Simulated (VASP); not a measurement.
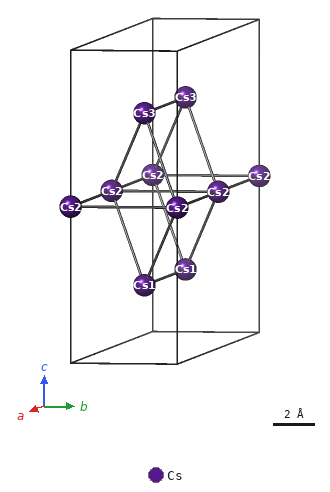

*The structure (ball-and-stick view of the 2 × 1 repeat of the cell, with the vacuum cut short, seen slightly off an axis; atoms are numbered from 1 in the order of the input).*

Near neighbours in the crystal (not all of them lie inside the picture): Cs has 6 Cs at 5.24 Å; Cs has 8 Cs at 5.24 Å.

# Cs: workfunction calculation

System: Cs (slab, 3 atoms in the cell).
Method: Kohn-Sham DFT of a periodic cell, PBE, VASP PAW PBE potentials, recommended, no spin polarisation (VASP 6.6.1).

The structure derives from an entry of the Crystallography Open Database. It belongs to a series of runs on one base structure; here: the (1 1 0) slab of Cs, cut from the database cell, not relaxed.

## OSZICAR
```
N       E                     dE             d eps       ncg     rms          rms(c)
DAV:   1     0.240423942237E+03    0.24042E+03   -0.81561E+03   482   0.104E+03
DAV:   2     0.436010430071E+02   -0.19682E+03   -0.19497E+03   663   0.190E+02
DAV:   3    -0.786544814132E+00   -0.44388E+02   -0.44304E+02   479   0.942E+01
DAV:   4    -0.243006371072E+01   -0.16435E+01   -0.16416E+01   523   0.240E+01
DAV:   5    -0.245337088492E+01   -0.23307E-01   -0.22429E-01   659   0.234E+00    0.479E-01
RMM:   6    -0.235488932250E+01    0.98482E-01   -0.74807E-02   568   0.877E-01    0.288E-01
RMM:   7    -0.233718197023E+01    0.17707E-01   -0.67790E-02   570   0.744E-01    0.190E-01
RMM:   8    -0.233717946929E+01    0.25009E-05   -0.22846E-02   567   0.537E-01    0.609E-02
RMM:   9    -0.233716460253E+01    0.14867E-04   -0.94058E-03   572   0.238E-01    0.527E-02
RMM:  10    -0.233820333221E+01   -0.10387E-02   -0.47026E-03   566   0.243E-01    0.490E-02
RMM:  11    -0.233826383282E+01   -0.60501E-04   -0.34639E-03   572   0.131E-01    0.369E-02
RMM:  12    -0.233834771748E+01   -0.83885E-04   -0.16935E-03   572   0.799E-02    0.211E-02
RMM:  13    -0.233836370721E+01   -0.15990E-04   -0.22289E-03   562   0.132E-01    0.190E-02
RMM:  14    -0.233842285714E+01   -0.59150E-04   -0.10090E-03   548   0.504E-02    0.122E-02
RMM:  15    -0.233864404822E+01   -0.22119E-03   -0.11128E-03   547   0.764E-02    0.107E-02
RMM:  16    -0.233870489133E+01   -0.60843E-04   -0.57109E-04   491   0.301E-02    0.829E-03
RMM:  17    -0.233880307963E+01   -0.98188E-04   -0.61959E-04   494   0.396E-02    0.197E-03
RMM:  18    -0.233885505093E+01   -0.51971E-04   -0.40738E-04   493   0.302E-02    0.276E-03
RMM:  19    -0.233889854738E+01   -0.43496E-04   -0.44089E-04   371   0.169E-02    0.162E-03
RMM:  20    -0.233892810790E+01   -0.29561E-04   -0.30473E-04   391   0.158E-02    0.518E-04
RMM:  21    -0.233896221974E+01   -0.34112E-04   -0.34741E-04   230   0.103E-02    0.724E-04
RMM:  22    -0.233898626425E+01   -0.24045E-04   -0.24611E-04   214   0.933E-03    0.102E-03
RMM:  23    -0.233901371126E+01   -0.27447E-04   -0.27930E-04   233   0.924E-03    0.123E-03
RMM:  24    -0.233903326594E+01   -0.19555E-04   -0.20123E-04   231   0.838E-03    0.140E-03
RMM:  25    -0.233905527571E+01   -0.22010E-04   -0.22439E-04   185   0.766E-03    0.170E-03
RMM:  26    -0.233907141956E+01   -0.16144E-04   -0.16476E-04   167   0.707E-03    0.197E-03
RMM:  27    -0.233908872409E+01   -0.17305E-04   -0.17837E-04   190   0.670E-03    0.217E-03
RMM:  28    -0.233910149805E+01   -0.12774E-04   -0.13258E-04   162   0.599E-03    0.232E-03
RMM:  29    -0.233911513296E+01   -0.13635E-04   -0.13868E-04   157   0.556E-03    0.262E-03
RMM:  30    -0.233912514783E+01   -0.10015E-04   -0.10339E-04   157   0.512E-03    0.281E-03
RMM:  31    -0.233913524162E+01   -0.10094E-04   -0.10323E-04   154   0.471E-03    0.306E-03
RMM:  32    -0.233914263002E+01   -0.73884E-05   -0.76163E-05   153   0.430E-03    0.325E-03
RMM:  33    -0.233914959766E+01   -0.69676E-05   -0.71726E-05   149   0.393E-03    0.346E-03
RMM:  34    -0.233915456556E+01   -0.49679E-05   -0.51432E-05   151   0.355E-03    0.363E-03
RMM:  35    -0.233915891456E+01   -0.43490E-05   -0.45074E-05   146   0.322E-03    0.380E-03
RMM:  36    -0.233916185177E+01   -0.29372E-05   -0.30688E-05   148   0.289E-03    0.394E-03
RMM:  37    -0.233916421354E+01   -0.23618E-05   -0.24688E-05   142   0.260E-03    0.407E-03
RMM:  38    -0.233916569347E+01   -0.14799E-05   -0.15545E-05   145   0.233E-03    0.417E-03
RMM:  39    -0.233916677212E+01   -0.10787E-05   -0.11445E-05   143   0.210E-03    0.426E-03
RMM:  40    -0.233916739839E+01   -0.62626E-06   -0.65639E-06   142   0.190E-03
   1 F= -.23391674E+01 E0= -.23367107E+01  d E =-.491349E-02
```

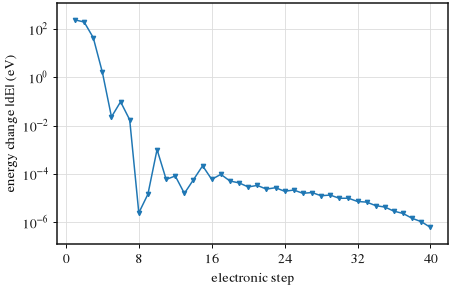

*Convergence of the self-consistent field: energy change |dE| against the electronic step.*

It takes 40 electronic steps. The density is held fixed in the first few steps, and dE rises again when its update begins.

## Parts of OUTCAR
```
EDIFF = 1E-6
   ENCUT = 520
   GGA = PE
   ISIF = 2
   ISMEAR = 0
   LASPH = True
   LREAL = False
   NELM = 80
   PREC = Accurate

 ion  position               nearest neighbor table
   1  0.500  0.500  0.318-
   2  0.000  0.000  0.500-
   3  0.500  0.500  0.682-

  LATTYP: Found a base centered orthorhombic cell.
 ALAT       =     6.0450000000
 B/A-ratio  =     1.4142135624
 C/A-ratio  =     3.8956031405

  Lattice vectors:

 A1 = (   5.2351235659,   0.0000000000,   0.0000000000)
 A2 = (  -1.7450411886,   4.9357218317,   0.0000000000)
 A3 = (   0.0000000000,   0.0000000000,  23.5489209845)

Analysis of symmetry for initial positions (statically):
=====================================================================
 Subroutine PRICEL returns:
 Original cell was already a primitive cell.

 Routine SETGRP: Setting up the symmetry group for a
 base centered orthorhombic supercell.

 Subroutine GETGRP returns: Found  8 space group operations
 (whereof  8 operations were pure point group operations)
 out of a pool of  8 trial point group operations.

The static configuration has the point symmetry D_2h.

Analysis of symmetry for dynamics (positions and initial velocities):
=====================================================================
 Subroutine PRICEL returns:
 Original cell was already a primitive cell.

 Routine SETGRP: Setting up the symmetry group for a
 base centered orthorhombic supercell.

 Subroutine GETGRP returns: Found  8 space group operations
 (whereof  8 operations were pure point group operations)
 out of a pool of  8 trial point group operations.

The dynamic configuration has the point symmetry D_2h.

 Subroutine INISYM returns: Found  8 space group operations
 (whereof  8 operations are pure point group operations),
 and found     1 'primitive' translations

----------------------------------------------------------------------------------------

                                     Primitive cell

  volume of cell :     608.4832

  direct lattice vectors                    reciprocal lattice vectors
     5.235123566  0.000000000  0.000000000     0.191017459  0.067534870  0.000000000
    -1.745041189  4.935721832  0.000000000     0.000000000  0.202604611  0.000000000
     0.000000000  0.000000000 23.548920985     0.000000000  0.000000000  0.042464791

  length of vectors
     5.235123566  5.235123566 23.548920985     0.202604611  0.202604611  0.042464791

  position of ions in fractional coordinates (direct lattice)
     0.500000000  0.500000000  0.318485930
     0.000000000  0.000000000  0.500000000
     0.500000000  0.500000000  0.681514070

  ion indices of the primitive-cell ions
   primitive index   ion index
                 1           1
                 2           2
                 3           3

----------------------------------------------------------------------------------------

 KPOINTS: k-points

Automatic generation of k-mesh.
 Grid dimensions read from file:
 generate k-points for:    6    6    1

 Generating k-lattice:

  Cartesian coordinates                     Fractional coordinates (reciprocal lattice)
     0.031836243  0.011255812  0.000000000     0.166666667  0.000000000  0.000000000
     0.000000000  0.033767435  0.000000000     0.000000000  0.166666667  0.000000000
     0.000000000  0.000000000  0.042464791     0.000000000  0.000000000  1.000000000

  Length of vectors
     0.033767435  0.033767435  0.042464791

  Shift w.r.t. Gamma in fractional coordinates (k-lattice)
     0.000000000  0.000000000  0.000000000

 Subroutine IBZKPT returns following result:
 ===========================================

 Found     13 irreducible k-points:

 Following reciprocal coordinates:
            Coordinates               Weight
  0.000000  0.000000  0.000000      1.000000
  0.166667  0.000000  0.000000      4.000000
  0.333333 -0.000000  0.000000      4.000000
  0.500000 -0.000000  0.000000      2.000000
  0.166667  0.166667  0.000000      2.000000
  0.333333  0.166667  0.000000      4.000000
  0.500000  0.166667  0.000000      4.000000
 -0.333333  0.166667  0.000000      4.000000
 -0.166667  0.166667  0.000000      2.000000
  0.333333  0.333333  0.000000      2.000000
  0.500000  0.333333  0.000000      4.000000
 -0.333333  0.333333  0.000000      2.000000
  0.500000  0.500000  0.000000      1.000000
   k-points           NKPTS =     13   k-points in BZ     NKDIM =     13   number of bands    NBANDS=     17
   number of dos      NEDOS =    301   number of ions     NIONS =      3
   total plane-waves  NPLWV = 288000
   dimension x,y,z NGX =    40 NGY =   40 NGZ =  180
   dimension x,y,z NGXF=    80 NGYF=   80 NGZF=  360
   ions per type =               3
   NGX,Y,Z   is equivalent  to a cutoff of  12.70, 12.70, 12.71 a.u.
   NGXF,Y,Z  is equivalent  to a cutoff of  25.40, 25.40, 25.41 a.u.
 SYSTEM =  unknown system
   PREC   = accura    normal or accurate (medium, high low for compatibility)
   ISTART =      0    job   : 0-new  1-cont  2-samecut
   ICHARG =      2    charge: 1-file 2-atom 10-const
   ISPIN  =      1    spin polarized calculation?
   LNONCOLLINEAR =      F non collinear calculations
   LSORBIT =      F    spin-orbit coupling
   LASPH  =      T    aspherical Exc in radial PAW
   ENCUT  =  520.0 eV  38.22 Ry    6.18 a.u.   9.73  9.73 43.79*2*pi/ulx,y,z
   NELM   =     80;   NELMIN=  2; NELMDL= -5     # of ELM steps
   EDIFF  = 0.1E-05   stopping-criterion for ELM
   LREAL  =      F    real-space projection
   EDIFFG = 0.1E-04   stopping-criterion for IOM
   NSW    =      0    number of steps for IOM
   IBRION =     -1    ionic relax: 0-MD 1-quasi-New 2-CG
   NFREE  =      0    steps in history (QN), initial steepest desc. (CG)
   ISIF   =      2    stress and relaxation
   ISYM   =      2    0-nonsym 1-usesym 2-fastsym
   POTIM  = 0.5000    time-step for ionic-motion
   TEBEG  =    0.0;   TEEND  =   0.0 temperature during run
   PSTRESS=    0.0 pullay stress
   NELECT =      27.0000    total number of electrons
   NUPDOWN=      -1.0000    fix difference up-down
   EMIN   =  10.00;   EMAX   =-10.00  energy-range for DOS
   EFERMI =   0.00;   METHOD = LEGACY
   ISMEAR =     0;   SIGMA  =   0.05  broadening in eV -4-tet -1-fermi 0-gaus
   EFERMI_NEDOS =   21; number of points for ismear=-14 and -15
   IALGO  =     68    algorithm
   IMIX   =      4    mixing-type and parameters
     AMIX     =   0.40;   BMIX     =  1.00
     AMIX_MAG =   1.60;   BMIX_MAG =  1.00
  volume/ion in A,a.u.               =     202.83      1368.75
  Fermi-wavevector in a.u.,A,eV,Ry     =   0.579580  1.095247  4.570370  0.335913
  Thomas-Fermi vector in A             =   1.623344
   LORBIT       =      0    0 simple, 1 ext, 2 COOP (PROOUT), +10 PAW based schemes
   GGA     = PE    functional components
   LHFCALC =     F    Hartree Fock is set to
   AEXX    =    0.0000 exact exchange contribution
   IVDW    =     0    specifies the selected vdW correction
   LEPSILON=     F    determine dielectric tensor
   LRPA    =     F    only Hartree local field effects (RPA)
 non-spin polarized calculation
 RMM-DIIS sequential band-by-band and
 Gauss-broadening in eV      SIGMA  =   0.05
  energy-cutoff  :      520.00
  volume of cell :      608.48
 maximum number of plane-waves:     16411
   NGX = 19   NGY = 19   NGZ = 87

 dipolmoment           0.000000      0.000000      0.000000 electrons x Angstroem

 number of electron      26.9999995 magnetization

 dipolmoment           0.000000      0.000000     -0.000000 electrons x Angstroem

 Free energy of the ion-electron system (eV)
  ---------------------------------------------------
  ext. energy  EPLUGINS =         0.00000000
  ---------------------------------------------------
  free energy    TOTEN  =        -2.33916740 eV

  energy without entropy =       -2.33425391  energy(sigma->0) =       -2.33671065

 E-fermi :  -0.5447     XC(G=0):  -3.5293     alpha+bet : -2.0005

 val. band max:       -0.5566693063   @ k =   0.5000  -0.0000   0.0000
 cond. band min:      -0.4921123979   @ k =   0.3333   0.1667   0.0000
 fundamental gap:      0.0645569084
 Fermi energy:        -0.5446651906

 k-point     1 :       0.0000    0.0000    0.0000
  band No.  band energies     occupation
      1     -24.6107      2.00000
      2     -24.6106      2.00000
      3     -24.3606      2.00000
      4     -11.4538      2.00000
      5     -11.4439      2.00000
      6     -11.3574      2.00000
      7     -11.3560      2.00000
      8     -11.3415      2.00000
      9     -11.3415      2.00000
     10     -11.1658      2.00000
     11     -11.1328      2.00000
     12     -11.0999      2.00000
     13      -2.1336      2.00000
     14      -1.6753      2.00000
     15      -0.9925      2.00000
     16       0.1622      0.00000
     17       0.2902      0.00000

 k-point     2 :       0.1667    0.0000    0.0000
  band No.  band energies     occupation
      1     -24.6097      2.00000
      2     -24.6096      2.00000
      3     -24.3596      2.00000
      4     -11.4482      2.00000
      5     -11.4419      2.00000
      6     -11.3802      2.00000
      7     -11.3795      2.00000
      8     -11.3489      2.00000
      9     -11.3488      2.00000
     10     -11.1630      2.00000
     11     -11.1511      2.00000
     12     -11.1109      2.00000
     13      -1.9018      2.00000
     14      -1.4522      2.00000
     15      -0.7714      2.00000
     16       0.2168      0.00000
     17       0.4106      0.00000

 k-point     3 :       0.3333   -0.0000    0.0000
  band No.  band energies     occupation
      1     -24.6076      2.00000
      2     -24.6076      2.00000
      3     -24.3576      2.00000
      4     -11.4400      2.00000
      5     -11.4386      2.00000
      6     -11.4345      2.00000
      7     -11.4340      2.00000
      8     -11.3526      2.00000
      9     -11.3515      2.00000
     10     -11.2014      2.00000
     11     -11.1585      2.00000
     12     -11.1173      2.00000
     13      -1.2837      2.00000
     14      -0.8903      2.00000
     15      -0.2702      0.00000
     16       0.4071      0.00000
     17       0.5028      0.00000

 k-point     4 :       0.5000   -0.0000    0.0000
  band No.  band energies     occupation
      1     -24.6066      2.00000
      2     -24.6066      2.00000
      3     -24.3565      2.00000
      4     -11.4658      2.00000
      5     -11.4622      2.00000
      6     -11.4373      2.00000
      7     -11.4304      2.00000
      8     -11.3542      2.00000
      9     -11.3522      2.00000
     10     -11.2272      2.00000
     11     -11.1566      2.00000
     12     -11.1186      2.00000
     13      -0.5567      1.26579
     14      -0.4457      0.00511
     15      -0.4243      0.00067
     16       0.3518      0.00000
     17       0.4370      0.00000

 k-point     5 :       0.1667    0.1667    0.0000
  band No.  band energies     occupation
      1     -24.6085      2.00000
      2     -24.6085      2.00000
      3     -24.3585      2.00000
      4     -11.4406      2.00000
      5     -11.4403      2.00000
      6     -11.3934      2.00000
      7     -11.3893      2.00000
      8     -11.3737      2.00000
      9     -11.3737      2.00000
     10     -11.1636      2.00000
     11     -11.1604      2.00000
     12     -11.1324      2.00000
     13      -1.5381      2.00000
     14      -1.1039      2.00000
     15      -0.4289      0.00106
     16       0.3189      0.00000
     17       0.6684      0.00000

 [... the levels of 7 k-points are left out ...]

 k-point    13 :       0.5000    0.5000    0.0000
  band No.  band energies     occupation
      1     -24.6035      2.00000
      2     -24.6035      2.00000
      3     -24.3533      2.00000
      4     -11.4754      2.00000
      5     -11.4744      2.00000
      6     -11.4267      2.00000
      7     -11.4217      2.00000
      8     -11.4132      2.00000
      9     -11.4113      2.00000
     10     -11.2337      2.00000
     11     -11.1883      2.00000
     12     -11.1478      2.00000
     13      -0.3941      0.00002
     14      -0.0399      0.00000
     15       0.0794      0.00000
     16       0.0861      0.00000
     17       0.2232      0.00000

------------------------ aborting loop because EDIFF is reached ----------------------------------------

  FORCE on cell =-STRESS in cart. coord.  units (eV):
  Direction    XX          YY          ZZ          XY          YZ          ZX
  --------------------------------------------------------------------------------------
  -------------------------------------------------------------------------------------
  Total        0.1287666      0.0299469      0.1614761     -0.1397521      0.0000000      0.0000000
  in kB        0.3390511      0.0788523      0.4251775     -0.3679767      0.0000000      0.0000000
  external PRESSURE =       0.2810269 kB  Pullay stress =       0.0000000 kB

 VOLUME and BASIS-vectors are now :
 -----------------------------------------------------------------------------
  energy-cutoff  :      520.00
  volume of cell :      608.48
      direct lattice vectors                 reciprocal lattice vectors
     5.235123566  0.000000000  0.000000000     0.191017459  0.067534870  0.000000000
    -1.745041189  4.935721832  0.000000000     0.000000000  0.202604611  0.000000000
     0.000000000  0.000000000 23.548920985     0.000000000  0.000000000  0.042464791

 POSITION                                       TOTAL-FORCE (eV/Angst)
 -----------------------------------------------------------------------------------
      1.74504      2.46786      7.50000        -0.000000      0.000000     -0.023144
      0.00000      0.00000     11.77446         0.000000      0.000000      0.000000
      1.74504      2.46786     16.04892         0.000000     -0.000000      0.023144
 -----------------------------------------------------------------------------------
    total drift:                               -0.000000      0.000000     -0.000000

  FREE ENERGIE OF THE ION-ELECTRON SYSTEM (eV)
  ---------------------------------------------------
  free  energy   TOTEN  =        -2.3391673984 eV

  energy  without entropy=       -2.3342539113  energy(sigma->0) =       -2.33671065

 vacuum level on the upper side and lower side of the slab         1.466         1.466
```

## CONTCAR
```
Cs
   1.00000000000000
     5.2351235659000004    0.0000000000000000    0.0000000000000000
    -1.7450411885999999    4.9357218316999996    0.0000000000000000
     0.0000000000000000    0.0000000000000000   23.5489209845000005
  Cs
     3
Direct
     0.5000000000000000    0.5000000000000000    0.3184859300000014
     0.0000000000000000    0.0000000000000000    0.5000000000000000
     0.5000000000000000    0.5000000000000000    0.6815140699999986

  0.00000000E+00  0.00000000E+00  0.00000000E+00
  0.00000000E+00  0.00000000E+00  0.00000000E+00
  0.00000000E+00  0.00000000E+00  0.00000000E+00
```

This output came from the following input.

## INCAR
```
  ALGO = Fast
  DIPOL = 0.5 0.5 0.500
  EDIFF = 1E-6
  ENCUT = 520
  GGA = PE
  IDIPOL = 3
  ISIF = 2
  ISMEAR = 0
  LASPH = True
  LCHARG = True
  LDIPOL = True
  LELF = True
  LREAL = False
  LVACPOTAV = True
  LVHAR = True
  LWAVE = False
  NELM = 80
  PREC = Accurate
  SIGMA = 0.05
```

## KPOINTS
```
k-points
0
Gamma
  6 6 1
```

## POSCAR
```
Cs
1.0
    5.2351235659      0.0000000000      0.0000000000
   -1.7450411886      4.9357218317      0.0000000000
    0.0000000000      0.0000000000     23.5489209845
Cs
3
Direct
    0.5000000000      0.5000000000      0.3184859300
    0.0000000000      0.0000000000      0.5000000000
    0.5000000000      0.5000000000      0.6815140700
```

Run as:
```bash
cat potpaw_PBE.64/Cs_sv/POTCAR > POTCAR
mpirun -np 1 vasp_std > vasp.out
```

## Summary

| quantity | value |
| --- | --- |
| outcome | converged |
| electrons treated | 27 |
| free energy | −2.3392 eV |
| Fermi energy of the self-consistent step | −0.545 eV |
| gap on the k-point mesh | none (metallic) |
| largest force (length of the vector) | 0.023 eV/Å |
| hardware | 1 thread of AMD EPYC (Zen 5), 176 GiB of memory available, shared host |
| wall time | 3.5 min |
| peak memory | 0.59 GiB |
